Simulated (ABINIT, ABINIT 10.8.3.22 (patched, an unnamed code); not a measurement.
**Converging GW for BaS (Fm-3m) in ABINIT**

What does each rung of G0W0 on BaS (Fm-3m) cost, and what does it buy?

Main program and level: ABINIT 10.8.3.22 (patched build); LDA and many-body steps on it, plane waves.

### 1. Starting point

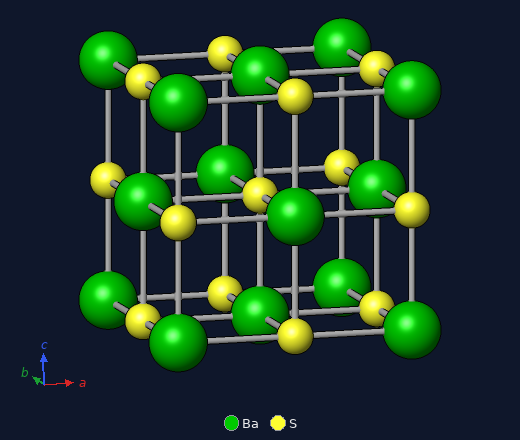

The cell as given, slightly off an axis (barium green, sulfur yellow). This picture shows the conventional cell, with its axes. Some periodic images of atoms are drawn too.

The cell and positions come from the Crystallography Open Database and are kept as given unless a step says otherwise. Spin-orbit coupling is left out unless a step names it.

### 2. Empty states on the mesh, 4×4×4 mesh, 123 bands

This step: ABINIT 10.8.3.22 (patched build); DFT, LDA, plane waves, norm-conserving pseudopotentials.

The sums over transitions need many empty states on a uniform mesh; this step solves for them.

Input file run.abi:

```
acell 3*1.0 Angstrom
rprim 
  0.000000000000 3.193750000000 3.193750000000
  3.193750000000 0.000000000000 3.193750000000
  3.193750000000 3.193750000000 0.000000000000
ntypat 2
znucl 56 16
natom 2
typat 1 2
xred 
  0.000000000000 0.000000000000 0.000000000000
  0.500000000000 0.500000000000 0.500000000000
pp_dirpath "pseudos"
pseudos "Ba.upf, S.upf"
ecut 21
ngkpt 4 4 4
nshiftk 1
shiftk 0 0 0
kptopt 1
chksymbreak 0
iscf -2
irdden 1
istwfk *1
nband 123
nbdbuf 10
tolwfr 1e-09
nstep 60
prtvol 0
indata_prefix "in"
outdata_prefix "out"
tmpdata_prefix "tmp"
```

Started as:

```
$ abinit run.abi > log
```

Numbers of over 12 decimals in the logs are rounded to 6 here.

What it wrote:

```text
.Version 10.8.3.22 of ABINIT. v10.8.2 released Aug 2026.

 Symmetries : space group Fm -3 m (#225); Bravais cF (face-center cubic)
[... echo of the input left out ...]
== DATASET  1 ==================================================================
-   mpi_nproc: 1, omp_nthreads: -1 (-1 if OMP is not activated)

--- !DatasetInfo
iteration_state: {dtset: 1, }
dimensions: {natom: 2, nkpt: 8, mband: 123, nsppol: 1, nspinor: 1, nspden: 1, mpw: 2085, }
cutoff_energies: {ecut:  21.0, pawecutdg:  -1.0, }
[...]
2.53171    2.53171    2.55404    2.55404    2.59223    2.59223    2.59223    2.62944
   2.71126    2.73811    2.78318    2.78318    2.83139    2.83139    2.83139    2.85553
   2.85553    2.85553    3.06004
 prteigrs : prtvol=0 or 1, do not print more k-points.

== END DATASET(S) ==============================================================
================================================================================

 -outvars: echo values of variables after computation  --------
            nband         123
             nkpt           8
          spgroup         225
 [... the other variables as echoed above ...]

 Calculation completed.
```

The job ended after 42 s (1 MPI rank of Arm Neoverse V2, shared host; peak memory 0.09 GiB).

This step gave:

* gap: 1.948 eV
* k of the valence top: 0, 0, 0
* k of the conduction bottom: 0.5, 0.5, 0
* least direct gap: 2.079 eV
* k points computed: 8
* lowest point of the top converged band, above the valence top: 70.2808 eV

On this mesh the gap is 1.948 eV.

The density comes from a self-consistent run that is not shown.

### 3. Screening, 4×4×4 mesh, 21 bands, screening to 62.6 eV

The RPA dielectric matrix is built and inverted for each q.

This step: RPA screening on LDA, plane waves, norm-conserving pseudopotentials.

run.abi: that of step 2 with these lines changed.

```diff
@@ -20,10 +20,11 @@
 chksymbreak 0
-iscf -2
-irdden 1
 istwfk *1
-nband 123
-nbdbuf 10
-tolwfr 1e-09
-nstep 60
-prtvol 0
+occopt 1
+irdwfk 1
+optdriver 3
+nband 21
+ecuteps 2.3
+inclvkb 2
+awtr 1
+symchi 1
 indata_prefix "in"
```

Started as:

```
$ abinit run.abi > log
```

What it wrote:

```text
.Version 10.8.3.22 of ABINIT. v10.8.2 released Aug 2026.

 Symmetries : space group Fm -3 m (#225); Bravais cF (face-center cubic)
[... echo of the input left out ...]
== DATASET  1 ==================================================================
-   mpi_nproc: 1, omp_nthreads: -1 (-1 if OMP is not activated)

--- !DatasetInfo
iteration_state: {dtset: 1, }
dimensions: {natom: 2, nkpt: 8, mband: 21, nsppol: 1, nspinor: 1, nspden: 1, mpw: 2085, }
cutoff_energies: {ecut:  21.0, pawecutdg:  -1.0, }
electrons: {nelect:   1.60000000E+01, charge:   0.00000000E+00, occopt:   1.00000000E+00, tsmear:   1.00000000E-02, }

 SCREENING: Calculation of the susceptibility and dielectric matrices

 Based on a program developped by R.W. Godby, V. Olevano, G. Onida, and L. Reining.
 Incorporated in ABINIT by V. Olevano, G.-M. Rignanese, and M. Torrent.
.Using double precision arithmetic ; gwpc =  8

[... cell and pseudopotentials left out ...]
--------------------------------------------------------------------------------

 ==== K-mesh for the wavefunctions ====
 Number of points in the irreducible wedge :     8
[... list of points left out ...]
 Together with 48 symmetry operations and time-reversal symmetry
 yields    64 points in the full Brillouin Zone.

 ==== Q-mesh for the screening function ====
 Number of points in the irreducible wedge :     8
[... list of points left out ...]
 Together with 48 symmetry operations and time-reversal symmetry
 yields    64 points in the full Brillouin Zone.

 setmesh: FFT mesh size selected  =    24x   24x   24
          total number of points  =        13824

 vcoul_init : cutoff-mode = AUXILIARY_FUNCTION
 q-points for optical limit:   1
     1)      0.000010    0.000020    0.000030

- screening: taking advantage of time-reversal symmetry
- Maximum band index for partially occupied states nbvw = 8
- Remaining bands to be divided among processors   nbcw = 13
- Number of bands treated by each node ~13

 Number of electrons calculated from density =   16.0000; Expected =   16.0000
 average of density, n =  0.036391
 r_s =    1.8720
 omega_plasma =   18.4014 [eV]

 calculating chi0 at frequencies [eV] :
  1    0.000000E+00    0.000000E+00
  2    0.000000E+00    1.840140E+01

--------------------------------------------------------------------------------
  q-point number  1        q = ( 0.000000, 0.000000, 0.000000) [r.l.u.]
--------------------------------------------------------------------------------
[... chi0 elements left out ...]
 For q-point:  0.000010 0.000020 0.000030
  dielectric constant =   5.0828
  dielectric constant without local fields =   5.9623

  Average fulfillment of the sum rule on Im[epsilon] for q-point    1 :     31.37  [%]
[... wings left out ...]
  q-point number  2        q = ( 0.250000, 0.000000, 0.000000) [r.l.u.]
--------------------------------------------------------------------------------
[... chi0 elements left out ...]
  Average fulfillment of the sum rule on Im[epsilon] for q-point    2 :     70.16  [%]

 [... 6 further q-points ...]
```

The job ended after 4.4 s (1 MPI rank; peak memory 0.11 GiB).

This step gave:

```
ε∞ with local fields, on this mesh, along the program's q direction : 5.083
the same without local fields                                       : 5.962
plasma frequency                                                    : 18.40 eV
plane waves in the screening matrix                                 : 65
```

Local fields lower ε∞ by 15 %.

### 4. 21 bands, 62.6 eV

The self-energy is evaluated for the states that the input lists, and the levels follow from it, in one-shot runs by the linearised quasiparticle equation.

This step: G0W0 on LDA, plane waves, norm-conserving pseudopotentials.

run.abi: that of step 3 with these lines changed.

```diff
@@ -23,8 +23,17 @@
 irdwfk 1
-optdriver 3
+optdriver 4
 nband 21
+gwcalctyp 0
+ecutsigx 21
+symsigma 1
+nkptgw 2
+kptgw 
+  0.0000000000 0.0000000000 0.0000000000
+  0.5000000000 0.5000000000 0.0000000000
+bdgw 
+  6 12
+  7 10
 ecuteps 2.3
-inclvkb 2
-awtr 1
-symchi 1
+irdscr 1
+ppmodel 1
 indata_prefix "in"
```

Started as:

```
$ abinit run.abi > log
```

What it wrote:

```text
.Version 10.8.3.22 of ABINIT. v10.8.2 released Aug 2026.

 Symmetries : space group Fm -3 m (#225); Bravais cF (face-center cubic)
[... echo of the input left out ...]
== DATASET  1 ==================================================================
-   mpi_nproc: 1, omp_nthreads: -1 (-1 if OMP is not activated)

--- !DatasetInfo
iteration_state: {dtset: 1, }
dimensions: {natom: 2, nkpt: 8, mband: 21, nsppol: 1, nspinor: 1, nspden: 1, mpw: 2085, }
cutoff_energies: {ecut:  21.0, pawecutdg:  -1.0, }
electrons: {nelect:   1.60000000E+01, charge:   0.00000000E+00, occopt:   1.00000000E+00, tsmear:   1.00000000E-02, }

 SIGMA: Calculation of the GW corrections

 Based on a program developped by R.W. Godby, V. Olevano, G. Onida, and L. Reining.
 Incorporated in ABINIT by V. Olevano, G.-M. Rignanese, and M. Torrent.
.Using double precision arithmetic ; gwpc =  8

[... cell and pseudopotentials left out ...]
--------------------------------------------------------------------------------

 ==== K-mesh for the wavefunctions ====
 Number of points in the irreducible wedge :     8
[... list of points left out ...]
 Together with 48 symmetry operations and time-reversal symmetry
 yields    64 points in the full Brillouin Zone.

 ==== Q-mesh for screening function ====
 Number of points in the irreducible wedge :     8
[... list of points left out ...]
 Together with 48 symmetry operations and time-reversal symmetry
 yields    64 points in the full Brillouin Zone.

 vcoul_init : cutoff-mode = AUXILIARY_FUNCTION
 q-points for optical limit:   1
     1)      0.000010    0.000020    0.000030
 setmesh: FFT mesh size selected  =    36x   36x   36
          total number of points  =        46656

 Number of electrons calculated from density =   16.0000; Expected =   16.0000
 average of density, n =  0.036391
 r_s =    1.8720
 omega_plasma =   18.4014 [eV]

 === KS Band Gaps ===
  >>>> For spin  1
   Minimum direct gap =   2.0788 [eV], located at k-point      :   0.5000  0.5000  0.0000
   Fundamental gap    =   1.9480 [eV], Top of valence bands at :   0.0000  0.0000  0.0000
                                       Bottom of conduction at :   0.5000  0.5000  0.0000
 SIGMA fundamental parameters:
 PLASMON POLE MODEL  1
 number of plane-waves for SigmaX                 2085
 number of plane-waves for SigmaC and W             65
 number of plane-waves for wavefunctions          2085
 number of bands                                    21
 number of independent spin polarizations            1
 number of spinorial components                      1
 number of k-points in IBZ                           8
 number of q-points in IBZ                           8
 number of symmetry operations                      48
 number of k-points in BZ                           64
 number of q-points in BZ                           64
 number of frequencies for dSigma/dE                 9
 frequency step for dSigma/dE [eV]                0.25
 number of omega for Sigma on real axis              0
 max omega for Sigma on real axis  [eV]           0.00
 zcut for avoiding poles [eV]                     0.10

 EPSILON^-1 parameters (SCR file):
 dimension of the eps^-1 matrix on file             65
 dimension of the eps^-1 matrix used                65
 number of plane-waves for wavefunctions          2085
 number of bands                                    21
 number of q-points in IBZ                           8
 number of frequencies                               2
 number of real frequencies                          1
 number of imag frequencies                          1

 matrix elements of self-energy operator (all in [eV])

 Perturbative Calculation

--- !SelfEnergy_ee
iteration_state: {dtset: 1, }
kpoint     : [   0.000,    0.000,    0.000, ]
spin       : 1
KS_gap     :    3.322
QP_gap     :    4.726
Delta_QP_KS:    1.403
data: !SigmaeeData |
     Band     E0 <VxcDFT>   SigX SigC(E0)      Z dSigC/dE  Sig(E)    E-E0       E
        6   3.496 -12.514 -15.654   2.995   0.781  -0.280 -12.627  -0.113   3.384
        7   3.496 -12.514 -15.654   2.995   0.781  -0.280 -12.627  -0.113   3.384
        8   3.496 -12.514 -15.654   2.995   0.781  -0.280 -12.627  -0.113   3.384
        9   6.819  -8.443  -4.101  -2.791   0.832  -0.202  -7.152   1.291   8.109
       10   7.243  -9.197  -4.489  -2.693   0.835  -0.198  -7.515   1.683   8.926
       11   7.243  -9.197  -4.489  -2.693   0.835  -0.198  -7.515   1.683   8.926
       12   7.243  -9.197  -4.489  -2.693   0.835  -0.198  -7.515   1.683   8.926

--- !SelfEnergy_ee
iteration_state: {dtset: 1, }
kpoint     : [   0.500,    0.500,    0.000, ]
spin       : 1
KS_gap     :    2.079
QP_gap     :    3.568
Delta_QP_KS:    1.489
data: !SigmaeeData |
     Band     E0 <VxcDFT>   SigX SigC(E0)      Z dSigC/dE  Sig(E)    E-E0       E
        7   3.366 -12.450 -15.646   3.006   0.782  -0.279 -12.598  -0.148   3.217
        8   3.366 -12.450 -15.646   3.006   0.782  -0.279 -12.598  -0.148   3.217
        9   5.444  -8.311  -4.177  -2.528   0.835  -0.198  -6.970   1.341   6.785
       10   9.358 -10.044  -4.958  -2.785   0.835  -0.197  -8.122   1.923  11.280

== END DATASET(S) ==============================================================
================================================================================

 -outvars: echo values of variables after computation  --------
           etotal      0.0000000000E+00
            nband          21
             nkpt           8
          spgroup         225
 [... the other variables as echoed above ...]

 Calculation completed.
```

It took 2.6 s on 1 MPI rank; peak memory 0.14 GiB.

This step gave:

```
G0W0 gap on the points computed              : 3.401 eV
starting gap on the mesh                     : 1.948 eV
k of the valence top                         : 0, 0, 0
k of the conduction bottom                   : 0.5, 0.5, 0
Z at the valence top                         : 0.781
Z at the conduction bottom                   : 0.835
least direct G0W0 gap on the computed points : 3.568 eV
```

The gap on the mesh goes from 1.95 eV to 3.40 eV, a correction of +1.45 eV.

### 5. Screening, 4×4×4 mesh, 51 bands, screening to 114.3 eV

This step: RPA screening on LDA, plane waves, norm-conserving pseudopotentials.

run.abi: that of step 4 with these lines changed.

```diff
@@ -23,17 +23,8 @@
 irdwfk 1
-optdriver 4
-nband 21
-gwcalctyp 0
-ecutsigx 21
-symsigma 1
-nkptgw 2
-kptgw 
-  0.0000000000 0.0000000000 0.0000000000
-  0.5000000000 0.5000000000 0.0000000000
-bdgw 
-  6 12
-  7 10
-ecuteps 2.3
-irdscr 1
-ppmodel 1
+optdriver 3
+nband 51
+ecuteps 4.2
+inclvkb 2
+awtr 1
+symchi 1
 indata_prefix "in"
```

Started as:

```
$ abinit run.abi > log
```

What it wrote:

```text
.Version 10.8.3.22 of ABINIT. v10.8.2 released Aug 2026.

 Symmetries : space group Fm -3 m (#225); Bravais cF (face-center cubic)
[... echo of the input left out ...]
== DATASET  1 ==================================================================
-   mpi_nproc: 1, omp_nthreads: -1 (-1 if OMP is not activated)

--- !DatasetInfo
iteration_state: {dtset: 1, }
dimensions: {natom: 2, nkpt: 8, mband: 51, nsppol: 1, nspinor: 1, nspden: 1, mpw: 2085, }
cutoff_energies: {ecut:  21.0, pawecutdg:  -1.0, }
electrons: {nelect:   1.60000000E+01, charge:   0.00000000E+00, occopt:   1.00000000E+00, tsmear:   1.00000000E-02, }

 SCREENING: Calculation of the susceptibility and dielectric matrices

 Based on a program developped by R.W. Godby, V. Olevano, G. Onida, and L. Reining.
 Incorporated in ABINIT by V. Olevano, G.-M. Rignanese, and M. Torrent.
.Using double precision arithmetic ; gwpc =  8

[... cell and pseudopotentials left out ...]
--------------------------------------------------------------------------------

 ==== K-mesh for the wavefunctions ====
 Number of points in the irreducible wedge :     8
[... list of points left out ...]
 Together with 48 symmetry operations and time-reversal symmetry
 yields    64 points in the full Brillouin Zone.

 ==== Q-mesh for the screening function ====
 Number of points in the irreducible wedge :     8
[... list of points left out ...]
 Together with 48 symmetry operations and time-reversal symmetry
 yields    64 points in the full Brillouin Zone.

 setmesh: FFT mesh size selected  =    25x   25x   25
          total number of points  =        15625

 vcoul_init : cutoff-mode = AUXILIARY_FUNCTION
 q-points for optical limit:   1
     1)      0.000010    0.000020    0.000030

- screening: taking advantage of time-reversal symmetry
- Maximum band index for partially occupied states nbvw = 8
- Remaining bands to be divided among processors   nbcw = 43
- Number of bands treated by each node ~43

 Number of electrons calculated from density =   16.0000; Expected =   16.0000
 average of density, n =  0.036391
 r_s =    1.8720
 omega_plasma =   18.4014 [eV]

 calculating chi0 at frequencies [eV] :
  1    0.000000E+00    0.000000E+00
  2    0.000000E+00    1.840140E+01

--------------------------------------------------------------------------------
  q-point number  1        q = ( 0.000000, 0.000000, 0.000000) [r.l.u.]
--------------------------------------------------------------------------------
[... chi0 elements left out ...]
 For q-point:  0.000010 0.000020 0.000030
  dielectric constant =   5.1074
  dielectric constant without local fields =   5.9993

  Average fulfillment of the sum rule on Im[epsilon] for q-point    1 :     67.69  [%]
[... wings left out ...]
  q-point number  2        q = ( 0.250000, 0.000000, 0.000000) [r.l.u.]
--------------------------------------------------------------------------------
[... chi0 elements left out ...]
  Average fulfillment of the sum rule on Im[epsilon] for q-point    2 :     86.51  [%]

 [... 6 further q-points ...]
```

Elapsed: 15 s, on 1 MPI rank; peak memory 0.18 GiB.

Numbers from this step:

```
ε∞ with local fields, on this mesh, along the program's q direction : 5.107
the same without local fields                                       : 5.999
plasma frequency                                                    : 18.40 eV
plane waves in the screening matrix                                 : 169
```

[end of part 1 of 2]

[Paths, hosts, dates, memory and timing lines, banners, echoed tables and standing remarks are left out of the program output.]

[Logs are printed without paths, hosts, clocks, repeated set-up lines and the standing remarks that a program may print on its own settings, such as how far it seeks lower states.]

[Runs of the session that timed out or met a known fault of the program may be left out.]

[Hosts, paths, dates, database ids (printed as entryN), source tags and the programs' standing remarks are cut or masked in the printed files.]

[G0W0 gaps are taken among the corrected bands and points alone; a level outside them can change the order at an edge.]

[Where the unnamed code stands beside ABINIT at settings called matched, ABINIT's density can come from a denser mesh and the files from another edition; pairs whose starting gaps differed by over 0.03 eV were left out, so agreement reads better than it is.]
